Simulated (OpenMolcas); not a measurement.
Pr⁴⁺: multiconfigurational calculation

Pr⁴⁺, among 12 point charges of −1 e at 3.19 Å, cuboctahedron (Oh), whose field is part of the energies. Computed at this level: state-averaged SS-CASPT2, IPEA shift 0.25, imaginary shift 0.1 hartree, closed shells 5s 5p correlated, active space 1 electron in the shell 4f, basis ANO-RCC-VDZP, DKH2 scalar Hamiltonian, spin-orbit coupling by RASSI with atomic mean-field integrals (OpenMolcas).

### The input
```
&GATEWAY
Coord
1

Pr 0.0 0.0 0.0
Basis=ANO-RCC-VDZP
Group=XYZ
NoMove
AngMom=0.0 0.0 0.0
AMFI
XField
6 Angstrom 0
2.255671 2.255671 0.000000 -1.000000
2.255671 -2.255671 0.000000 -1.000000
0.000000 2.255671 2.255671 -1.000000
0.000000 2.255671 -2.255671 -1.000000
2.255671 0.000000 2.255671 -1.000000
2.255671 0.000000 -2.255671 -1.000000
&SEWARD
&RASSCF
FileOrb=start.orb
Symmetry=2
Spin=2
nActEl=1 0 0
Inactive=15 12
Ras2=0 7
CIRoot=7 7 1
SDav=7
CIMx=300
Iter=120 100
PrWF=0.3
OrbListing=Nothing
MaxOrb=0
>>> COPY $Project.JobIph JOB001
&RASSI
NrOfJobIphs=1 7
1 2 3 4 5 6 7
IphNames
JOB001
EJob
SpinOrbit
DIPRint=1.0
SOCoupling=1000.0
Subsets=2
Property=9
'ANGMOM' 1 'ANGMOM' 2 'ANGMOM' 3 'MLTPL  1' 1 'MLTPL  1' 2 'MLTPL  1' 3
'AMFI' 1 'AMFI' 2 'AMFI' 3
SOProperty=3
'ANGMOM' 1 'ANGMOM' 2 'ANGMOM' 3
>>> COPY JOB001 $Project.JobIph
&CASPT2
Multistate=7 1 2 3 4 5 6 7
NoMult
Frozen=14 9
IPEA=0.25
Imaginary=0.1
MaxIter=60
WThr=0.0 0.3 0.05
PrWF=0.5
NoMix
```

The file start.orb holds starting orbitals from an earlier step. A driver script formed the levels outside the program, from RASSI's spin-orbit matrix and the CASPT2 energies (for multi-state variants, the effective Hamiltonian), averaged over the components of each term or state. The log and the time are those of the CASPT2 step.

Hardware: 1 thread of Arm Neoverse V1, 24 GiB of memory available, shared host.

Run as:
```bash
OMP_NUM_THREADS=1 MOLCAS_MEM=2252 MOLCAS_PROJECT=a pymolcas a.inp > a.log  # once for each step of the input, in one work folder
```

### The program's output (extracts)
```
--- CASPT2 ---
Orbital specifications:
      -----------------------

      Symmetry species                           1   2
                                                ag  au
      Frozen orbitals                           14   9
      Inactive orbitals                          1   3
      Active orbitals                            0   7
      Secondary orbitals                        21  13
      Deleted orbitals                           0   0
      Number of basis functions                 36  32
Type of calculation                        SS-CASPT2
      Fock operator                              state-specific
      IPEA shift                                 0.25
      Real shift                                 0.00
      Imaginary shift                            0.10
      The input orbitals will be transformed to quasi-canonical
Reference energy:       -9235.0659473838
      E2 (Non-variational):      -0.1645745218
      Shift correction:          -0.0001442445
      E2 (Variational):          -0.1647187663
      Total energy:           -9235.2306661502
      Residual norm:              0.0000002719
      Reference weight:           0.95498
      Contributions to the CASPT2 correlation energy
      Active & Virtual Only:         -0.0000000000
      One Inactive Excited:          -0.0210797069
      Two Inactive Excited:          -0.1434948149
Reference energy:       -9235.0659473838
      E2 (Non-variational):      -0.1646675716
      Shift correction:          -0.0001446033
      E2 (Variational):          -0.1648121749
      Total energy:           -9235.2307595587
      Residual norm:              0.0000002816
      Reference weight:           0.95493
      Contributions to the CASPT2 correlation energy
      Active & Virtual Only:         -0.0000000000
      One Inactive Excited:          -0.0211681099
      Two Inactive Excited:          -0.1434994616
::    CASPT2 Root  1     Total energy:  -9235.23066615
::    CASPT2 Root  2     Total energy:  -9235.23075956
::    CASPT2 Root  3     Total energy:  -9235.23071660
::    CASPT2 Root  4     Total energy:  -9235.23056442
::    CASPT2 Root  5     Total energy:  -9235.23057164
::    CASPT2 Root  6     Total energy:  -9235.23058161
::    CASPT2 Root  7     Total energy:  -9235.22981588
```

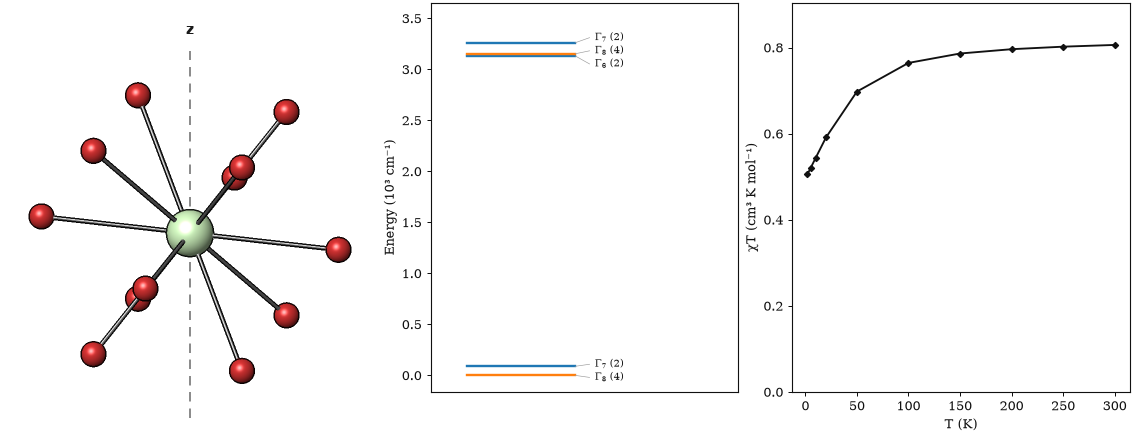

*Pr⁴⁺ (4f) among 12 point charges of −1 e at 3.19 Å, arranged as: cuboctahedron (Oh), with its levels and susceptibility. Labels give the representation in O, Td, D4 or D3 as the site allows (double group for half-integer spin) where it could be assigned and, in brackets, the degeneracy; spin-free states, where drawn, share the zero of the spin-orbit levels. Powder susceptibility by Van Vleck's formula.*

The ground level is Γ₈, 4-fold degenerate, 100 % from states of spin multiplicity 2, effective J = 2.50, with |mJ| = 1/2 the largest share (50 %). The next level lies at 89 cm⁻¹ (Γ₇). The lowest J multiplet spreads over 89 cm⁻¹. χT is 0.506 cm³ K mol⁻¹ at 2 K and 0.806 at 300 K, an effective moment of 2.54 μB.

### Summary

| quantity | value |
| --- | --- |
| outcome | converged |
| energy of the lowest spin-free term | −9235.23071 hartree |
| energy of the lowest spin-orbit level | −9235.23885 hartree |
| CASPT2 correlation energy | −0.1648 hartree |
| largest spread among components of a term | 20.5 cm⁻¹ |
| lowest reference weight | 0.955 |
| wall time | 1.5 s |

### Notes

Caveats: point charges have no covalency.
